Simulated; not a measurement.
# Elastic-constant calculation of TiBr2 (part 1 of 2)

System: TiBr2 (3 atoms in the cell).
Method: DFT, PBEsol, PAW with the program's default frozen-core files, scalar-relativistic; elastic constants from stresses of strained cells, no spin polarisation.

The structure derives from an entry of the Crystallography Open Database. It belongs to a series of runs on one base structure; here: ions clamped, PAW files.

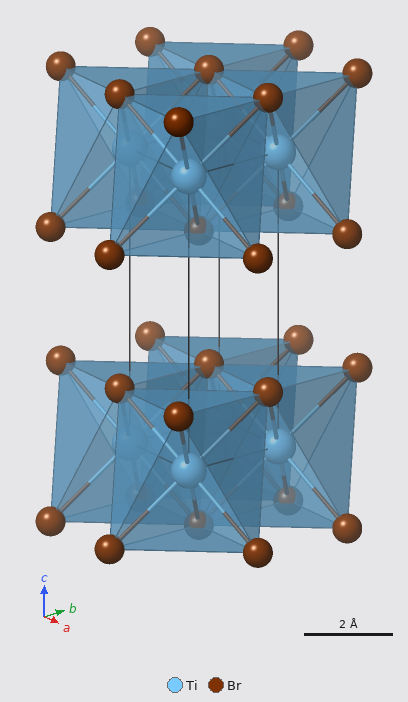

**Figure 1.** The input geometry (polyhedral view of the cell of the calculation, seen slightly off an axis; polyhedra are completed across the faces of the cell). An atom can appear more than once, as a periodic image.

Summary:

```tsv
quantity	value
outcome	converged
space group (tolerance 0.01 Å)	P-3m1 (164)
electrons treated	26
free energy	−7950.1765 eV
Fermi energy	8.479 eV
pressure	0.01 GPa
largest force (length of the vector)	under 0.001 eV/Å
hardware	2 threads of Intel Xeon (Sapphire Rapids), 16 GiB of memory available, shared host
wall time	20 s (CPU time 39 s)
peak memory	0.54 GiB
```

The input:
```yaml
crystal:
  lattice:
    - [3.42581060607, 0.0, 0.0]
    - [-1.71290530303, 2.96683901341, 0.0]
    - [0.0, 0.0, 6.89576433426]
  atoms:
    - { symbol: Ti, position: [0.0, 0.0, 0.0] }
    - { symbol: Br, position: [0.333333333333, 0.666666666667, 0.243382722224] }
    - { symbol: Br, position: [0.666666666667, 0.333333333333, 0.756617277776] }
kpoints:
  mp_grid: { grid: [10, 10, 6] }
scf:
  occupations: { method: fermi_dirac, width: 0.1 }
hamiltonian:
  xc: pbesol
  pseudopotentials: { kind: paw }
elastic:
  mode: clamped_ion
  stencil: two_point
  amplitude: 0.005
```

Launched with:
```bash
dft run input.yaml --threads 2 --pin off --max-ram 5120MiB --backend cpu --events-out ev --progress --plain --runs-dir out
```

Log:
```
Engine: dft, x86_64-unknown-linux-gnu
Pseudopotentials: kind: paw
Pseudopotential: Ti, paw, valence charge 12, recommended cutoff 420 eV (normal), Ti.paw
Pseudopotential: Br, paw, valence charge 7, recommended cutoff 420 eV (normal), Br.paw
Functional definition: PBEsol
  exchange = pbesol_x
  correlation = pbesol_c
Crystal: 3 atoms, lattice volume = 70.087 Å³
Basis set: ecut = 420 eV, 1355 PW (Γ)
Bands: 17, of which v1, the nominal top of the filled ones, is band 13 counted from 1 (12 counted from 0)
Symmetry: 12 space group operations
Space group: P-3m1 (ITA 164), of the structure as read, at distance tolerance 4.1e-5 Å
k-points: 72 of 600
Non-local potential: Ti, projectors of the file, l = 0: 3, l = 1: 2, l = 2: 3, l = 3: 1
Non-local potential: Br, projectors of the file, l = 0: 2, l = 1: 2, l = 2: 2
PAW form: soft (Blöchl's): semilocal exchange-correlation on the pseudo side does not see the compensation charge
PAW frozen core: Ti, regenerated for the run's functional, and the local potential with it (the file was generated under x = pbe(κ = 0.804, μ = 0.2195149727645171), c = pbe(β = 0.06672455060314922))
PAW frozen core: Br, regenerated for the run's functional, and the local potential with it (the file was generated under x = pbe(κ = 0.804, μ = 0.2195149727645171), c = pbe(β = 0.06672455060314922))
PAW one-centre angular grid: Ti, 590 points (default); XC on 64 Gauss nodes
PAW one-centre angular grid: Br, 110 points (default); XC on 64 Gauss nodes
Initial density: superposition of atomic densities (neutral atoms: chi_scale 0, normalization atom), corrected by the library's trained network
Initial wavefunctions: pseudopotential atomic-orbital guess
Functional: x = pbesol(κ = 0.804, μ = 0.12345679012345678), c = pbesol(β = 0.046)
SCF iter   1: F=—  HF=-7950.179326 eV  |F-HF|=—  |Δ(HF+E_count)|=         —  Δρ=4.01e-3  dr2=1.38e-2  ethr=1.77e-3  ⟨swp⟩=5.9  Hψ=6625  notcnv=0
preconditioner: auto → LDOS  [metal: Δε(μ)=0.071 eV  Ē_g=8.580 eV  σ=0.100 eV  W_gap=0.17  n_scr=22 (ndim 8)  ℏωp=18.8 eV  f_vac=0.049  D(μ)=2.28/eV (n_scr^D=22)  β→1.0]
SCF iter   2: F=—  HF=-7950.177752 eV  |F-HF|=—  |Δ(HF+E_count)|=   1.57e-3  Δρ=2.11e-3  dr2=4.37e-3  ethr=5.31e-5  ⟨swp⟩=2.0  Hψ=2952  notcnv=0
SCF iter   3: F=—  HF=-7950.176573 eV  |F-HF|=—  |Δ(HF+E_count)|=   1.18e-3  Δρ=4.33e-4  dr2=2.03e-4  ethr=1.68e-5  ⟨swp⟩=2.0  Hψ=2227  notcnv=0
SCF iter   4: F=—  HF=-7950.176529 eV  |F-HF|=—  |Δ(HF+E_count)|=   4.43e-5  Δρ=1.36e-4  dr2=1.86e-5  ethr=7.79e-7  ⟨swp⟩=2.3  Hψ=1810  notcnv=0
SCF iter   5: F=—  HF=-7950.176529 eV  |F-HF|=—  |Δ(HF+E_count)|=   2.33e-7  Δρ=4.66e-5  dr2=1.85e-6  ethr=7.14e-8  ⟨swp⟩=2.1  Hψ=1819  notcnv=0
SCF iter   6: F=—  HF=-7950.176527 eV  |F-HF|=—  |Δ(HF+E_count)|=   1.73e-6  Δρ=1.80e-5  dr2=2.06e-7  ethr=7.13e-9  ⟨swp⟩=2.7  Hψ=2025  notcnv=0
SCF iter   7: F=—  HF=-7950.176527 eV  |F-HF|=—  |Δ(HF+E_count)|=   3.71e-8  Δρ=3.85e-6  dr2=1.03e-8  ethr=7.92e-10  ⟨swp⟩=2.6  Hψ=2120  notcnv=0
SCF iter   8: F=—  HF=-7950.176527 eV  |F-HF|=—  |Δ(HF+E_count)|=   1.31e-9  Δρ=6.61e-7  dr2=1.39e-10  ethr=3.96e-11  ⟨swp⟩=2.8  Hψ=2211  notcnv=0
SCF iter   9: F=—  HF=-7950.176527 eV  |F-HF|=—  |Δ(HF+E_count)|=  1.42e-10  Δρ=9.66e-8  dr2=6.20e-12  ethr=5.33e-13 (applied; sched 1.00e-12)  ⟨swp⟩=2.1  Hψ=1779  notcnv=0
SCF iter  10: F=-7950.176527 eV  HF=-7950.176527 eV  |F-HF|=5.46e-12  |Δ(HF+E_count)|=  7.28e-12  Δρ=1.45e-8  dr2=9.78e-14  ethr=1.00e-12  ⟨swp⟩=4.1  Hψ=5860  notcnv=0
SCF 1 converged in 10 iterations: F = -7950.176527 eV  dr2 = 9.78e-14
  greatest PAW one-centre occupation: 0.999 electrons in one spin orbital (limit 2), on the Ti atom at site 0 (counted from 0), in its partial waves of l = 0
Crystal: 3 atoms, lattice volume = 69.737 Å³
Symmetry: 4 space group operations
k-points: 172 of 600
Initial density: handed on by an earlier stage of this run
Initial wavefunctions: those handed on with the density
iter 1 solved again at ethr=6.43e-6 eV; its pass at ethr=3.10e-3 eV (dr2=1.67e-3 eV) is discarded
SCF iter   1: F=—  HF=-7950.176210 eV  |F-HF|=—  |Δ(HF+E_count)|=         —  Δρ=7.87e-4  dr2=1.59e-3  ethr=6.43e-6  ⟨swp⟩=2.4  Hψ=16796  notcnv=0
preconditioner: auto → LDOS  [metal: Δε(μ)=0.064 eV  Ē_g=8.593 eV  σ=0.100 eV  W_gap=0.16  n_scr=22 (ndim 8)  ℏωp=18.9 eV  f_vac=0.046  D(μ)=2.27/eV (n_scr^D=22)  β→1.0]
SCF iter   2: F=—  HF=-7950.176021 eV  |F-HF|=—  |Δ(HF+E_count)|=   1.89e-4  Δρ=5.77e-4  dr2=4.08e-4  ethr=6.13e-6  ⟨swp⟩=2.0  Hψ=4154  notcnv=0
SCF iter   3: F=—  HF=-7950.175912 eV  |F-HF|=—  |Δ(HF+E_count)|=   1.10e-4  Δρ=1.29e-4  dr2=3.66e-5  ethr=1.57e-6  ⟨swp⟩=2.2  Hψ=4290  notcnv=0
SCF iter   4: F=—  HF=-7950.175905 eV  |F-HF|=—  |Δ(HF+E_count)|=   6.41e-6  Δρ=4.98e-5  dr2=2.49e-6  ethr=1.41e-7  ⟨swp⟩=2.1  Hψ=4061  notcnv=0
SCF iter   5: F=—  HF=-7950.175904 eV  |F-HF|=—  |Δ(HF+E_count)|=   8.96e-7  Δρ=1.20e-5  dr2=1.05e-7  ethr=9.59e-9  ⟨swp⟩=2.4  Hψ=4085  notcnv=0
SCF iter   6: F=—  HF=-7950.175904 eV  |F-HF|=—  |Δ(HF+E_count)|=   2.10e-9  Δρ=2.76e-6  dr2=3.89e-9  ethr=4.04e-10  ⟨swp⟩=2.6  Hψ=4960  notcnv=0
SCF iter   7: F=—  HF=-7950.175904 eV  |F-HF|=—  |Δ(HF+E_count)|=  7.95e-10  Δρ=8.51e-7  dr2=3.15e-10  ethr=1.49e-11  ⟨swp⟩=2.3  Hψ=4770  notcnv=0
SCF iter   8: F=—  HF=-7950.175904 eV  |F-HF|=—  |Δ(HF+E_count)|=  6.37e-12  Δρ=2.09e-7  dr2=2.56e-11  ethr=1.21e-12  ⟨swp⟩=2.5  Hψ=5258  notcnv=0
SCF iter   9: F=—  HF=-7950.175904 eV  |F-HF|=—  |Δ(HF+E_count)|=  2.73e-12  Δρ=3.82e-8  dr2=4.79e-13  ethr=9.83e-14 (applied; sched 1.00e-12)  ⟨swp⟩=2.9  Hψ=5398  notcnv=0
SCF iter  10: F=-7950.175904 eV  HF=-7950.175904 eV  |F-HF|=2.73e-12  |Δ(HF+E_count)|=  3.64e-12  Δρ=1.03e-8  dr2=3.53e-14  ethr=1.00e-12  ⟨swp⟩=5.0  Hψ=11064  notcnv=0
SCF 2 converged in 10 iterations: F = -7950.175904 eV  dr2 = 3.53e-14
Crystal: 3 atoms, lattice volume = 70.438 Å³
iter 1 solved again at ethr=1.15e-9 eV; its pass at ethr=3.10e-3 eV (dr2=3.00e-7 eV) is discarded
SCF iter   1: F=—  HF=-7950.175913 eV  |F-HF|=—  |Δ(HF+E_count)|=         —  Δρ=6.44e-5  dr2=2.90e-7  ethr=1.15e-9  ⟨swp⟩=2.5  Hψ=16581  notcnv=0
preconditioner: auto → LDOS  [metal: Δε(μ)=0.006 eV  Ē_g=8.568 eV  σ=0.100 eV  W_gap=0.01  n_scr=22 (ndim 8)  ℏωp=18.8 eV  f_vac=0.048  D(μ)=2.33/eV (n_scr^D=22)  β→1.0]
SCF iter   2: F=—  HF=-7950.175950 eV  |F-HF|=—  |Δ(HF+E_count)|=   3.64e-5  Δρ=1.08e-5  dr2=9.44e-8  ethr=1.12e-9  ⟨swp⟩=2.2  Hψ=4481  notcnv=0
SCF iter   3: F=—  HF=-7950.175950 eV  |F-HF|=—  |Δ(HF+E_count)|=   1.10e-7  Δρ=3.83e-6  dr2=7.19e-9  ethr=3.63e-10  ⟨swp⟩=2.2  Hψ=4397  notcnv=0
SCF iter   4: F=—  HF=-7950.175950 eV  |F-HF|=—  |Δ(HF+E_count)|=   8.06e-8  Δρ=7.15e-7  dr2=2.71e-10  ethr=2.76e-11  ⟨swp⟩=2.1  Hψ=4093  notcnv=0
SCF iter   5: F=—  HF=-7950.175950 eV  |F-HF|=—  |Δ(HF+E_count)|=   1.55e-9  Δρ=2.00e-7  dr2=3.73e-11  ethr=1.04e-12  ⟨swp⟩=2.1  Hψ=4445  notcnv=0
SCF iter   6: F=—  HF=-7950.175950 eV  |F-HF|=—  |Δ(HF+E_count)|=  6.37e-12  Δρ=6.64e-8  dr2=8.93e-13  ethr=1.43e-13 (applied; sched 1.00e-12)  ⟨swp⟩=2.0  Hψ=4086  notcnv=0
SCF iter   7: F=-7950.175950 eV  HF=-7950.175950 eV  |F-HF|=1.82e-12  |Δ(HF+E_count)|=  2.55e-11  Δρ=1.01e-8  dr2=6.63e-14  ethr=1.00e-12  ⟨swp⟩=5.3  Hψ=11816  notcnv=0
SCF 3 converged in 7 iterations: F = -7950.175950 eV  dr2 = 6.63e-14
iter 1 solved again at ethr=7.20e-6 eV; its pass at ethr=3.10e-3 eV (dr2=1.87e-3 eV) is discarded
SCF iter   1: F=—  HF=-7950.176227 eV  |F-HF|=—  |Δ(HF+E_count)|=         —  Δρ=8.94e-4  dr2=1.86e-3  ethr=7.20e-6  ⟨swp⟩=2.7  Hψ=6997  notcnv=0
preconditioner: auto → LDOS  [metal: Δε(μ)=0.063 eV  Ē_g=8.598 eV  σ=0.100 eV  W_gap=0.15  n_scr=22 (ndim 8)  ℏωp=18.9 eV  f_vac=0.044  D(μ)=2.32/eV (n_scr^D=22)  β→1.0]
SCF iter   2: F=—  HF=-7950.176004 eV  |F-HF|=—  |Δ(HF+E_count)|=   2.23e-4  Δρ=5.46e-4  dr2=3.51e-4  ethr=7.16e-6  ⟨swp⟩=2.0  Hψ=1742  notcnv=0
SCF iter   3: F=—  HF=-7950.175916 eV  |F-HF|=—  |Δ(HF+E_count)|=   8.77e-5  Δρ=1.67e-4  dr2=5.69e-5  ethr=1.35e-6  ⟨swp⟩=2.2  Hψ=1795  notcnv=0
SCF iter   4: F=—  HF=-7950.175906 eV  |F-HF|=—  |Δ(HF+E_count)|=   9.56e-6  Δρ=6.92e-5  dr2=5.94e-6  ethr=2.19e-7  ⟨swp⟩=2.0  Hψ=1654  notcnv=0
SCF iter   5: F=—  HF=-7950.175903 eV  |F-HF|=—  |Δ(HF+E_count)|=   3.43e-6  Δρ=1.70e-5  dr2=1.84e-7  ethr=2.28e-8  ⟨swp⟩=2.1  Hψ=1423  notcnv=0
SCF iter   6: F=—  HF=-7950.175903 eV  |F-HF|=—  |Δ(HF+E_count)|=   1.22e-7  Δρ=2.84e-6  dr2=4.06e-9  ethr=7.07e-10  ⟨swp⟩=2.4  Hψ=2021  notcnv=0
SCF iter   7: F=—  HF=-7950.175903 eV  |F-HF|=—  |Δ(HF+E_count)|=   2.54e-9  Δρ=5.60e-7  dr2=1.61e-10  ethr=1.56e-11  ⟨swp⟩=2.4  Hψ=2150  notcnv=0
SCF iter   8: F=—  HF=-7950.175903 eV  |F-HF|=—  |Δ(HF+E_count)|=  8.28e-11  Δρ=1.27e-7  dr2=1.03e-11  ethr=6.19e-13 (applied; sched 1.00e-12)  ⟨swp⟩=2.4  Hψ=1894  notcnv=0
SCF iter   9: F=—  HF=-7950.175903 eV  |F-HF|=—  |Δ(HF+E_count)|=  4.55e-12  Δρ=2.15e-8  dr2=2.11e-13  ethr=3.98e-14 (applied; sched 1.00e-12)  ⟨swp⟩=2.0  Hψ=2197  notcnv=0
SCF iter  10: F=-7950.175903 eV  HF=-7950.175903 eV  |F-HF|=5.46e-12  |Δ(HF+E_count)|=  7.28e-12  Δρ=3.63e-9  dr2=6.18e-15  ethr=1.00e-12  ⟨swp⟩=5.0  Hψ=4637  notcnv=0
SCF 4 converged in 10 iterations: F = -7950.175903 eV  dr2 = 6.18e-15
iter 1 solved again at ethr=8.16e-10 eV; its pass at ethr=3.10e-3 eV (dr2=2.12e-7 eV) is discarded
```
